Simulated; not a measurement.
# CaPd₅: crystal structure

CaPd₅, hexagonal, space group P6/mmm (No. 191), a = 5.199 Å and c = 4.343 Å. The picture shows the structure after relaxing cell and atoms with LDA.

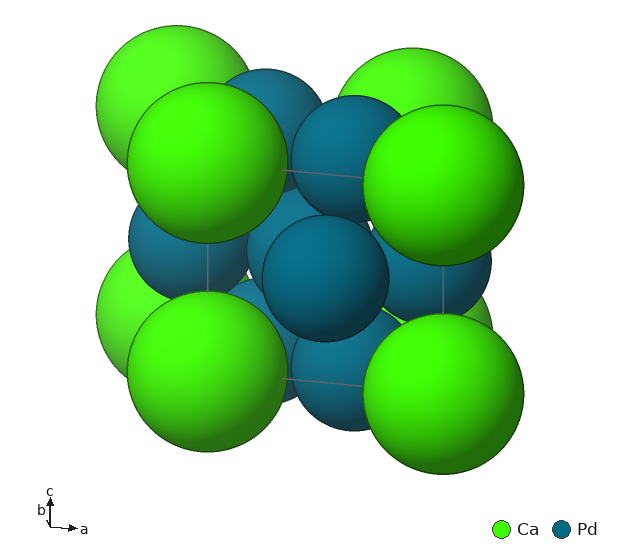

Balls are drawn so that nearest neighbours touch.

Each Ca has six Pd neighbours, 3.00 Å away. Of the 5 Pd atoms in the cell, 2 have six Pd and three Ca neighbours, six at 2.64 Å and three at 3.00 Å. The other 3 have eight Pd neighbours, 2.60–2.64 Å away.

The conventional cell holds 1 formula unit in 101.7 Å³, which makes a density of 9.35 g/cm³. Whether CaPd₅ takes this structure at room conditions isn't tested here.

The run (cell relaxation, LDA, CaPd5, 6 atoms, k-mesh 9×9×9, cutoff 420 eV) took 76 s on 1 thread of Arm Neoverse V2, shared host.
